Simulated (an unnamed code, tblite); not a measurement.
# The cluster NiCl₂: which spin state is lowest

Is the singlet the ground state of the cluster NiCl₂? Other spin states are computed and compared level by level.

Computed with the unnamed code, Gaussian basis. Level: as each input shows.

Levels to be run: triplet, relaxed (GFN1-xTB, GFN2-xTB, PBE0-D4/def2-TZVP, PBE-D4/def2-TZVP, r2SCAN-D4/def2-TZVP, B3LYP-D4/def2-TZVP, LC-ωPBE/def2-TZVP, ωB97M-V/def2-TZVP, HF/def2-TZVP, r2SCAN0-D4/def2-TZVP, HF/6-31G, B3LYP-D4/6-31G, CCSD(T)/def2-TZVPP, MP2/def2-TZVP, RPA/def2-TZVP); quintet, relaxed (GFN1-xTB, GFN2-xTB, PBE0-D4/def2-TZVP, PBE-D4/def2-TZVP, r2SCAN-D4/def2-TZVP, B3LYP-D4/def2-TZVP, LC-ωPBE/def2-TZVP, ωB97M-V/def2-TZVP, HF/def2-TZVP, r2SCAN0-D4/def2-TZVP, HF/6-31G, B3LYP-D4/6-31G, CCSD(T)/def2-TZVPP, MP2/def2-TZVP, RPA/def2-TZVP); broken-symmetry singlet, at the geometry of the singlet (PBE0-D4/def2-TZVP, PBE-D4/def2-TZVP, r2SCAN-D4/def2-TZVP); the singlet's energies come from earlier runs.

1 further run of the same task is left out (it didn't finish). Runs told in other sessions of the task aren't counted.

## 1. The structure

The geometry is that of the singlet, from an earlier relaxation (PBE0-D4/def2-TZVP). At that level it is the lowest of the isomers that a small search found.

3 atoms, charge 0, spin multiplicity 1.

Atoms are counted from 1 here; the program's logs count them from 0.

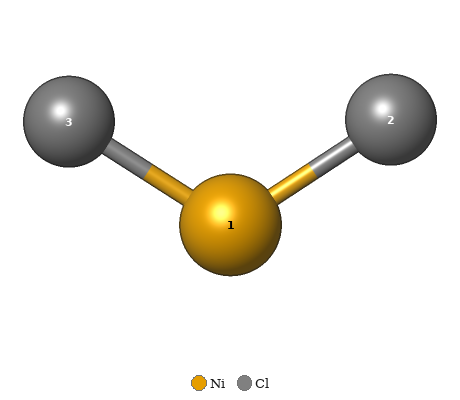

The geometry (nickel amber, chlorine grey); atoms are numbered from 1 in the order of the file.

No spin-orbit coupling is included.

## 2. Relaxing the triplet

The input, in.yaml:

```yaml
crystal:
  periodic: [false, false, false]
  atoms:
    - {symbol: Ni, position_ang: [0.124105, 0.425439, -0.584915]}
    - {symbol: Cl, position_ang: [-0.312392, 1.171979, 1.246494]}
    - {symbol: Cl, position_ang: [0.188296, -1.597408, -0.661579]}
basis:
  gaussian: {orbitals: def2-TZVP}
magnetization: {spin_polarized: true, initial_magnetization: 2}
hamiltonian: {xc: pbe0, dispersion: d4}
scf: {lower_state_search: "off"}
output: {orbitals: {seedname: orbitals}}
relax: {f_tol: 0.02, max_steps: 100}
```

The run is started by

```bash
> dft run in.yaml --threads 4 --pin off --events-out ev --progress --plain --max-ram 3916MiB
```

Standard output, shortened:

```text
Functional definition: PBE0
  name "PBE0"
  cite "Adamo & Barone, J. Chem. Phys. 110, 6158 (1999) doi:10.1063/1.478522"
  cite "Perdew, Burke & Ernzerhof, Phys. Rev. Lett. 77, 3865 (1996) doi:10.1103/PhysRevLett.77.3865"
  parent pbe
[...]
964 factors; integrals over basis functions are off by at most 2.8e-4 eV
[...]
mean field -66076.95970088 eV, -2428.2834804354 hartree, gradient 3.5e-6 eV, S^2 2.007993; 0 other end points of the search recorded, 0 dependent functions left out
[...]
reference -66076.95972731 eV, -2428.2834814068 hartree; 32, 30 occupied and 87, 89 virtual orbitals, 964 factors
[...]
relax step   6: F+E_penalty+E_count = -66077.65184525 eV  Δ(F+E_penalty+E_count) = -3.947e-3 eV  max|allowed force component| = 6.123e-3 eV/Å  Δτ_max = 0.0154 Å  (28 SCF iters, accepted)
Total energy: -66077.65187259 eV, -2428.3089172765 hartree
Atom 0 at    -0.000178    -0.000617     0.000852 Å, force     0.000187     0.000640    -0.000880 eV/Å
Atom 1 at    -0.302976     1.676642     1.154544 Å, force    -0.001142     0.005483     0.004438 eV/Å
Atom 2 at     0.303163    -1.676015    -1.155396 Å, force     0.000956    -0.006123    -0.003558 eV/Å
Dipole moment:    -0.000149    -0.000511     0.000703 e Å
Checks for a lower state left out: stability, starts, cluster_reference, orbital_swaps, neighbouring_geometries, increment
```

Run time: 19 s. Hardware: 4 threads of Arm Neoverse N1, shared host.

Relaxation path:

```tsv
step	energy from step 1 (eV)	largest force component (eV/Å)
1	0.0000	0.9574
2	-0.2943	0.7052
3	-0.4725	0.5633
4	-0.5710	0.5116
5	-0.6187	0.2141
6	-0.6226	0.0061
```

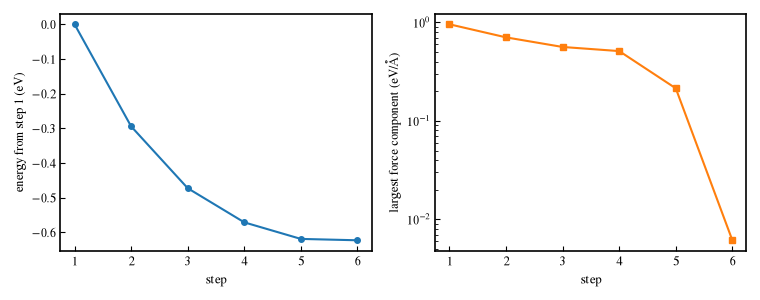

Energy and largest force along the relaxation.

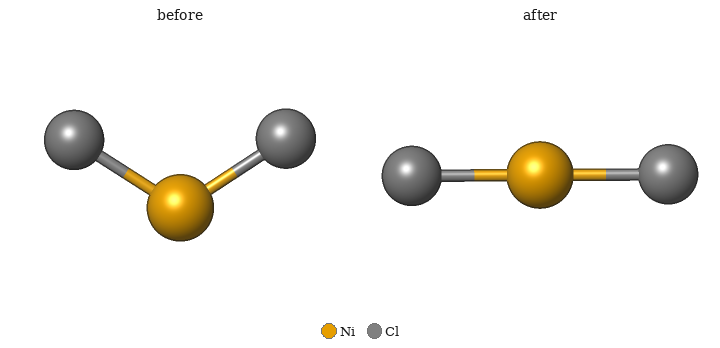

The geometry before (left) and after (right).

Close pairs (by a distance rule), those that changed most:

```tsv
bond	before (Å)	after (Å)	change (Å)
Ni1–Cl3	2.025	2.058	+0.033
Ni1–Cl2	2.025	2.058	+0.033
```

## 3. Triplet, GFN1-xTB

Tight binding, by tblite at 300 K electronic temperature and without a spin-polarisation term:

```python
tblite.interface.Calculator('GFN1-xTB', numbers, positions, charge=0, uhf=2).singlepoint()
```

Energy -343.6685 eV.

## 4. Triplet, GFN2-xTB

Tight binding, by tblite at 300 K electronic temperature and without a spin-polarisation term:

```python
tblite.interface.Calculator('GFN2-xTB', numbers, positions, charge=0, uhf=2).singlepoint()
```

Energy -377.8169 eV.

## 5. Triplet, PBE0-D4/def2-TZVP

start.molden holds the orbitals of an earlier run on this state, given as this run's starting guess.

The input, in.yaml:

```yaml
crystal:
  periodic: [false, false, false]
  atoms:
    - {symbol: Ni, position_ang: [-0.000178, -0.000617, 0.000852]}
    - {symbol: Cl, position_ang: [-0.302976, 1.676642, 1.154544]}
    - {symbol: Cl, position_ang: [0.303163, -1.676015, -1.155396]}
basis:
  gaussian: {orbitals: def2-TZVP, initial_orbitals: start.molden}
magnetization: {spin_polarized: true, initial_magnetization: 2}
hamiltonian: {xc: pbe0, dispersion: d4}
output: {orbitals: {seedname: orbitals}}
```

The command is unchanged.

Standard output, shortened:

```text
Functional definition: PBE0
  name "PBE0"
  cite "Adamo & Barone, J. Chem. Phys. 110, 6158 (1999) doi:10.1063/1.478522"
  cite "Perdew, Burke & Ernzerhof, Phys. Rev. Lett. 77, 3865 (1996) doi:10.1103/PhysRevLett.77.3865"
  parent pbe
[...]
860 factors; integrals over basis functions are off by at most 1.1e-3 eV
[...]
mean field -66077.62735871 eV, -2428.3080164080 hartree, gradient 6.0e-6 eV, S^2 2.007996; 8 other end points of the search recorded, 0 dependent functions left out
reference -66077.62738604 eV, -2428.3080174125 hartree; 32, 30 occupied and 87, 89 virtual orbitals, 860 factors
Total energy: -66077.68891245 eV, -2428.3102784665 hartree
```

It took 32 s on 4 threads of Arm Neoverse N1, shared host.

HOMO -9.28 eV, LUMO -4.68 eV (over both spins); ⟨S²⟩ 2.008 (pure: 2.00); the next solution that the search met lies 0.037 eV higher.

## 6. Triplet, PBE-D4/def2-TZVP

in.yaml, as its differences from that of step 5:

```diff
@@ -9,3 +9,4 @@
 magnetization: {spin_polarized: true, initial_magnetization: 2}
-hamiltonian: {xc: pbe0, dispersion: d4}
+hamiltonian: {xc: pbe, dispersion: d4}
+scf: {omitted_lower_state_checks: [starts]}
 output: {orbitals: {seedname: orbitals}}
```

Same command.

Standard output, shortened:

```text
Functional definition: PBE
  name "PBE"
  cite "Perdew, Burke & Ernzerhof, Phys. Rev. Lett. 77, 3865 (1996) doi:10.1103/PhysRevLett.77.3865"
  parent pbe
[...]
959 factors; their error is unknown
[...]
mean field -66075.93265473 eV, -2428.2457371855 hartree, gradient 6.8e-6 eV, S^2 2.004560; 0 other end points of the search recorded, 0 dependent functions left out
reference -66075.93269196 eV, -2428.2457385536 hartree; 32, 30 occupied and 87, 89 virtual orbitals, 959 factors
Total energy: -66076.00448314 eV, -2428.2483768308 hartree
Checks for a lower state left out: starts
```

Wall time 10 s (4 threads of Arm Neoverse N1, shared host).

HOMO -7.00 eV, LUMO -6.19 eV (over both spins); ⟨S²⟩ 2.005 (pure: 2.00).

## 7. Triplet, r2SCAN-D4/def2-TZVP

in.yaml, as its differences from that of step 6:

```diff
@@ -9,3 +9,3 @@
 magnetization: {spin_polarized: true, initial_magnetization: 2}
-hamiltonian: {xc: pbe, dispersion: d4}
+hamiltonian: {xc: r2scan, dispersion: d4}
 scf: {omitted_lower_state_checks: [starts]}
```

Launched as before.

Standard output, shortened:

```text
Functional definition: r2SCAN
  name "r2SCAN"
  cite "Furness, Kaplan, Ning, Perdew & Sun, J. Phys. Chem. Lett. 11, 8208 (2020) doi:10.1021/acs.jpclett.0c02405"
  cite "Furness, Kaplan, Ning, Perdew & Sun, J. Phys. Chem. Lett. 11, 9248 (2020) doi:10.1021/acs.jpclett.0c03077"
  parent r2scan
[...]
959 factors; their error is unknown
[...]
mean field -66090.64481178 eV, -2428.7863989850 hartree, gradient 2.7e-6 eV, S^2 2.005830; 0 other end points of the search recorded, 0 dependent functions left out
reference -66090.64482371 eV, -2428.7863994232 hartree; 32, 30 occupied and 87, 89 virtual orbitals, 959 factors
Total energy: -66090.66042037 eV, -2428.7869725901 hartree
Checks for a lower state left out: starts
```

Run time: 32 s. Hardware: 4 threads of Arm Neoverse N1, shared host.

From the report: HOMO -7.93 eV, LUMO -5.97 eV (over both spins); ⟨S²⟩ 2.006 (pure: 2.00).

## 8. Triplet, B3LYP-D4/def2-TZVP

in.yaml, as its differences from that of step 7:

```diff
@@ -9,3 +9,3 @@
 magnetization: {spin_polarized: true, initial_magnetization: 2}
-hamiltonian: {xc: r2scan, dispersion: d4}
+hamiltonian: {xc: {name: B3LYP}, dispersion: d4}
 scf: {omitted_lower_state_checks: [starts]}
```

The command is unchanged.

Standard output, shortened:

```text
Functional definition: B3LYP
  name "B3LYP"
  cite "Stephens, Devlin, Chabalowski & Frisch, J. Phys. Chem. 98, 11623 (1994) doi:10.1021/j100096a001"
  cite "Becke, Phys. Rev. A 38, 3098 (1988) doi:10.1103/PhysRevA.38.3098"
  cite "Lee, Yang & Parr, Phys. Rev. B 37, 785 (1988) doi:10.1103/PhysRevB.37.785"
  cite "Vosko, Wilk & Nusair, Can. J. Phys. 58, 1200 (1980) doi:10.1139/p80-159"
[...]
860 factors; integrals over basis functions are off by at most 1.1e-3 eV
[...]
mean field -66094.38677129 eV, -2428.9239134606 hartree, gradient 5.9e-6 eV, S^2 2.007662; 0 other end points of the search recorded, 0 dependent functions left out
reference -66094.38700547 eV, -2428.9239220665 hartree; 32, 30 occupied and 87, 89 virtual orbitals, 860 factors
Total energy: -66094.50585777 eV, -2428.9282898081 hartree
Checks for a lower state left out: starts
```

Run time: 21 s. Hardware: 4 threads of Arm Neoverse N1, shared host.

From the report: HOMO -8.98 eV, LUMO -5.12 eV (over both spins); ⟨S²⟩ 2.008 (pure: 2.00).

## 9. Triplet, LC-ωPBE/def2-TZVP

in.yaml, as its differences from that of step 8:

```diff
@@ -9,3 +9,3 @@
 magnetization: {spin_polarized: true, initial_magnetization: 2}
-hamiltonian: {xc: {name: B3LYP}, dispersion: d4}
+hamiltonian: {xc: {name: LC-wPBE}}
 scf: {omitted_lower_state_checks: [starts]}
```

Same command.

Standard output, shortened:

```text
Functional definition: LC-wPBE
  name "LC-wPBE"
  cite "Vydrov & Scuseria, J. Chem. Phys. 125, 234109 (2006) doi:10.1063/1.2409292"
  cite "Heyd & Scuseria, J. Chem. Phys. 120, 7274 (2004) doi:10.1063/1.1668634"
  cite "Ernzerhof & Perdew, J. Chem. Phys. 109, 3313 (1998) doi:10.1063/1.476928"
  cite "Perdew, Burke & Ernzerhof, Phys. Rev. Lett. 77, 3865 (1996) doi:10.1103/PhysRevLett.77.3865"
  parent pbe
[...]
959 factors; their error is unknown
192 factors; integrals over basis functions are off by at most 4.7e-4 eV
[...]
mean field -66079.73852696 eV, -2428.3856004104 hartree, gradient 5.2e-6 eV, S^2 2.008388; 0 other end points of the search recorded, 0 dependent functions left out
reference -66079.73852697 eV, -2428.3856004106 hartree; 32, 30 occupied and 87, 89 virtual orbitals, 959 factors
Total energy: -66079.73852697 eV, -2428.3856004106 hartree
Checks for a lower state left out: starts
```

Wall time 17 s (4 threads of Arm Neoverse N1, shared host).

Report: HOMO -12.10 eV, LUMO -2.84 eV (over both spins); ⟨S²⟩ 2.008 (pure: 2.00).

## 10. Triplet, ωB97M-V/def2-TZVP

in.yaml, as its differences from that of step 9:

```diff
@@ -9,3 +9,3 @@
 magnetization: {spin_polarized: true, initial_magnetization: 2}
-hamiltonian: {xc: {name: LC-wPBE}}
+hamiltonian: {xc: {name: wB97M-V}}
 scf: {omitted_lower_state_checks: [starts]}
```

Same command.

Standard output, shortened:

```text
Functional definition: wB97M-V
  name "wB97M-V"
  cite "Mardirossian & Head-Gordon, J. Chem. Phys. 144, 214110 (2016) doi:10.1063/1.4952647"
  cite "Becke, J. Chem. Phys. 107, 8554 (1997) doi:10.1063/1.475007"
  cite "Vydrov & Van Voorhis, J. Chem. Phys. 133, 244103 (2010) doi:10.1063/1.3521275"
  # Of w^i u^j: cxij and so on, Table III.
[...]
  gx(w, u) = 1 - cx + cx01*u + cx10*w
[...]
860 factors; integrals over basis functions are off by at most 1.1e-3 eV
152 factors; integrals over basis functions are off by at most 5.4e-5 eV
[...]
mean field -66088.77774721 eV, -2428.7177856276 hartree, gradient 3.1e-6 eV, S^2 2.007220; 0 other end points of the search recorded, 0 dependent functions left out
reference -66088.77778652 eV, -2428.7177870719 hartree; 32, 30 occupied and 87, 89 virtual orbitals, 860 factors
Total energy: -66088.77778652 eV, -2428.7177870719 hartree
Checks for a lower state left out: starts
```

It took 89 s on 4 threads of Arm Neoverse N1, shared host; peak memory 0.6 GiB.

HOMO -11.48 eV, LUMO -2.37 eV (over both spins); ⟨S²⟩ 2.007 (pure: 2.00).

## 11. Triplet, HF/def2-TZVP

in.yaml, as its differences from that of step 10:

```diff
@@ -9,3 +9,3 @@
 magnetization: {spin_polarized: true, initial_magnetization: 2}
-hamiltonian: {xc: {name: wB97M-V}}
+hamiltonian: {xc: hf}
 scf: {omitted_lower_state_checks: [starts]}
```

Launched as before.

Standard output, shortened:

```text
Functional definition: HF
  name "HF"
  cite "Fock, Z. Phys. 61, 126 (1930) doi:10.1007/BF01340294"
  parent pbe
[...]
860 factors; integrals over basis functions are off by at most 1.1e-3 eV
[...]
mean field -66014.86482364 eV, -2426.0015357862 hartree, gradient 8.2e-6 eV, S^2 2.007104; 0 other end points of the search recorded, 0 dependent functions left out
reference -66014.86482364 eV, -2426.0015357862 hartree; 32, 30 occupied and 87, 89 virtual orbitals, 860 factors
Total energy: -66014.86482364 eV, -2426.0015357862 hartree
Checks for a lower state left out: starts
```

Run time: 7.5 s. Hardware: 4 threads of Arm Neoverse N1, shared host.

HOMO -12.43 eV, LUMO 1.59 eV (over both spins); ⟨S²⟩ 2.007 (pure: 2.00).

## 12. Triplet, r2SCAN0-D4/def2-TZVP

in.yaml, as its differences from that of step 11:

```diff
@@ -9,3 +9,3 @@
 magnetization: {spin_polarized: true, initial_magnetization: 2}
-hamiltonian: {xc: hf}
+hamiltonian: {xc: {name: r2SCAN0}, dispersion: d4}
 scf: {omitted_lower_state_checks: [starts]}
```

Same command.

Standard output, shortened:

```text
Functional definition: r2SCAN0
  name "r2SCAN0"
  cite "Bursch, Neugebauer, Ehlert & Grimme, J. Chem. Phys. 156, 134105 (2022) doi:10.1063/5.0086040"
  cite "Furness, Kaplan, Ning, Perdew & Sun, J. Phys. Chem. Lett. 11, 8208 (2020) doi:10.1021/acs.jpclett.0c02405"
  cite "Furness, Kaplan, Ning, Perdew & Sun, J. Phys. Chem. Lett. 11, 9248 (2020) doi:10.1021/acs.jpclett.0c03077"
  parent r2scan
[...]
860 factors; integrals over basis functions are off by at most 1.1e-3 eV
[...]
mean field -66089.04740179 eV, -2428.7276952505 hartree, gradient 8.7e-7 eV, S^2 2.007462; 0 other end points of the search recorded, 0 dependent functions left out
reference -66089.04741044 eV, -2428.7276955685 hartree; 32, 30 occupied and 87, 89 virtual orbitals, 860 factors
Total energy: -66089.06717866 eV, -2428.7284220370 hartree
Checks for a lower state left out: starts
```

Wall time 45 s (4 threads of Arm Neoverse N1, shared host).

From the report: HOMO -9.48 eV, LUMO -4.20 eV (over both spins); ⟨S²⟩ 2.007 (pure: 2.00).

## 13. Triplet, HF/6-31G

in.yaml, as its differences from that of step 12:

```diff
@@ -7,5 +7,5 @@
 basis:
-  gaussian: {orbitals: def2-TZVP, initial_orbitals: start.molden}
+  gaussian: {orbitals: 6-31G}
 magnetization: {spin_polarized: true, initial_magnetization: 2}
-hamiltonian: {xc: {name: r2SCAN0}, dispersion: d4}
+hamiltonian: {xc: hf}
 scf: {omitted_lower_state_checks: [starts]}
```

Same command.

Standard output, shortened:

```text
Functional definition: HF
  name "HF"
  cite "Fock, Z. Phys. 61, 126 (1930) doi:10.1007/BF01340294"
  parent pbe
[...]
564 factors; integrals over basis functions are off by at most 2.4e-4 eV
[...]
mean field -66005.98908437 eV, -2425.6753583844 hartree, gradient 7.5e-6 eV, S^2 2.002907; 1 other end points of the search recorded, 0 dependent functions left out
reference -66005.98908437 eV, -2425.6753583844 hartree; 32, 30 occupied and 23, 25 virtual orbitals, 564 factors
Total energy: -66005.98908437 eV, -2425.6753583844 hartree
Checks for a lower state left out: starts
```

It took 1.6 s on 4 threads of Arm Neoverse N1, shared host.

Report: HOMO -12.55 eV, LUMO 1.04 eV (over both spins); ⟨S²⟩ 2.003 (pure: 2.00); the next solution that the search met lies 0.346 eV higher.

## 14. Triplet, B3LYP-D4/6-31G

in.yaml, as its differences from that of step 13:

```diff
@@ -9,3 +9,3 @@
 magnetization: {spin_polarized: true, initial_magnetization: 2}
-hamiltonian: {xc: hf}
+hamiltonian: {xc: {name: B3LYP}, dispersion: d4}
 scf: {omitted_lower_state_checks: [starts]}
```

Launched as before.

Standard output, shortened:

```text
Functional definition: B3LYP
  name "B3LYP"
  cite "Stephens, Devlin, Chabalowski & Frisch, J. Phys. Chem. 98, 11623 (1994) doi:10.1021/j100096a001"
  cite "Becke, Phys. Rev. A 38, 3098 (1988) doi:10.1103/PhysRevA.38.3098"
  cite "Lee, Yang & Parr, Phys. Rev. B 37, 785 (1988) doi:10.1103/PhysRevB.37.785"
  cite "Vosko, Wilk & Nusair, Can. J. Phys. 58, 1200 (1980) doi:10.1139/p80-159"
[...]
564 factors; integrals over basis functions are off by at most 2.4e-4 eV
[...]
mean field -66084.83774497 eV, -2428.5729932157 hartree, gradient 3.6e-6 eV, S^2 2.002846; 1 other end points of the search recorded, 0 dependent functions left out
reference -66084.83797674 eV, -2428.5730017332 hartree; 32, 30 occupied and 23, 25 virtual orbitals, 564 factors
Total energy: -66084.95682904 eV, -2428.5773694748 hartree
Checks for a lower state left out: starts
```

Run time: 9.5 s. Hardware: 4 threads of Arm Neoverse N1, shared host.

HOMO -8.92 eV, LUMO -4.68 eV (over both spins); ⟨S²⟩ 2.003 (pure: 2.00); the next solution that the search met lies 0.166 eV higher.

## 15. Triplet, CCSD(T)/def2-TZVPP

The input, in.yaml:

```yaml
crystal:
  periodic: [false, false, false]
  atoms:
    - {symbol: Ni, position_ang: [-0.000178, -0.000617, 0.000852]}
    - {symbol: Cl, position_ang: [-0.302976, 1.676642, 1.154544]}
    - {symbol: Cl, position_ang: [0.303163, -1.676015, -1.155396]}
basis:
  gaussian: {orbitals: def2-TZVPP, initial_orbitals: start.molden}
magnetization: {spin_polarized: true, initial_magnetization: 2}
correlation: {method: ccsd_t}
scf: {omitted_lower_state_checks: [starts, cluster_reference]}
output: {orbitals: {seedname: orbitals}}
```

Same command.

Standard output, shortened:

```text
Functional definition: HF
  name "HF"
  cite "Fock, Z. Phys. 61, 126 (1930) doi:10.1007/BF01340294"
  parent pbe
[...]
944 factors; integrals over basis functions are off by at most 1.3e-3 eV
[...]
mean field -66015.00842184 eV, -2426.0068129229 hartree, gradient 6.0e-9 eV, S^2 2.007344; 0 other end points of the search recorded, 0 dependent functions left out
[...]
reference -66015.00842184 eV, -2426.0068129229 hartree; 17, 15 occupied and 116, 118 virtual orbitals, 944 factors
second order -28.40465185 eV of doubles, -0.00000000 eV of singles
cycle   1  -27.26605614 eV  change     1.1e0 eV  update   1.4e-1
[...]
cycle  19  -28.43203931 eV  change    3.2e-5 eV  update   1.5e-5
perturbative correction -0.98622767 eV, -0.0362431984 hartree
Total energy: -66044.42668882 eV, -2427.0879142939 hartree
Checks for a lower state left out: starts, cluster_reference
```

Wall time 2.8 min (4 threads of Arm Neoverse N1, shared host); peak memory 2.4 GiB.

Report: Hartree-Fock HOMO -12.43 eV, LUMO 1.59 eV (over both spins); ⟨S²⟩ 2.007 (pure: 2.00); T1 0.041.

## 16. Triplet, MP2/def2-TZVP

The input, in.yaml:

```yaml
crystal:
  periodic: [false, false, false]
  atoms:
    - {symbol: Ni, position_ang: [-0.000178, -0.000617, 0.000852]}
    - {symbol: Cl, position_ang: [-0.302976, 1.676642, 1.154544]}
    - {symbol: Cl, position_ang: [0.303163, -1.676015, -1.155396]}
basis:
  gaussian: {orbitals: def2-TZVP, initial_orbitals: start.molden}
magnetization: {spin_polarized: true, initial_magnetization: 2}
correlation: {method: mp2}
scf: {omitted_lower_state_checks: [starts]}
output: {orbitals: {seedname: orbitals}}
```

The command is unchanged.

Standard output, shortened:

```text
Functional definition: HF
  name "HF"
  cite "Fock, Z. Phys. 61, 126 (1930) doi:10.1007/BF01340294"
  parent pbe
[...]
860 factors; integrals over basis functions are off by at most 1.1e-3 eV
[...]
mean field -66014.86482364 eV, -2426.0015357862 hartree, gradient 9.5e-9 eV, S^2 2.007104; 0 other end points of the search recorded, 0 dependent functions left out
15 core orbitals not correlated: weight in the atoms' cores, before any rotation towards them, 1.000 or more for the frozen orbitals, at most 0.000 for the correlated occupied ones
reference -66014.86482364 eV, -2426.0015357862 hartree; 17, 15 occupied and 87, 89 virtual orbitals, 860 factors
second order -24.52258997 eV of doubles, -0.00000000 eV of singles
Total energy: -66039.38741361 eV, -2426.9027243455 hartree
Checks for a lower state left out: starts
```

Run time: 7.5 s. Hardware: 4 threads of Arm Neoverse N1, shared host.

From the report: Hartree-Fock HOMO -12.43 eV, LUMO 1.59 eV (over both spins); ⟨S²⟩ 2.007 (pure: 2.00).

## 17. Triplet, RPA/def2-TZVP

in.yaml, as its differences from that of step 16:

```diff
@@ -9,4 +9,4 @@
 magnetization: {spin_polarized: true, initial_magnetization: 2}
-correlation: {method: mp2}
+hamiltonian: {xc: pbe}
+correlation: {method: rpa}
 scf: {omitted_lower_state_checks: [starts]}
-output: {orbitals: {seedname: orbitals}}
```

Launched as before.

Standard output, shortened:

```text
Functional definition: PBE
  name "PBE"
  cite "Perdew, Burke & Ernzerhof, Phys. Rev. Lett. 77, 3865 (1996) doi:10.1103/PhysRevLett.77.3865"
  parent pbe
[...]
860 factors; integrals over basis functions are off by at most 1.1e-3 eV
[...]
mean field -66075.93264352 eV, -2428.2457367735 hartree, gradient 4.8e-9 eV, S^2 2.004560; 0 other end points of the search recorded, 0 dependent functions left out
15 core orbitals not correlated: weight in the atoms' cores, before any rotation towards them, 1.000 or more for the frozen orbitals, at most 0.000 for the correlated occupied ones
reference -66009.68273501 eV, -2425.8110975418 hartree; 17, 15 occupied and 87, 89 virtual orbitals, 860 factors
Total energy: -66049.39901209 eV, -2427.2706438039 hartree
Checks for a lower state left out: starts
```

It took 25 s on 4 threads of Arm Neoverse N1, shared host.

⟨S²⟩ 2.005 (pure: 2.00).

(Part 1 of 3 ends here.)
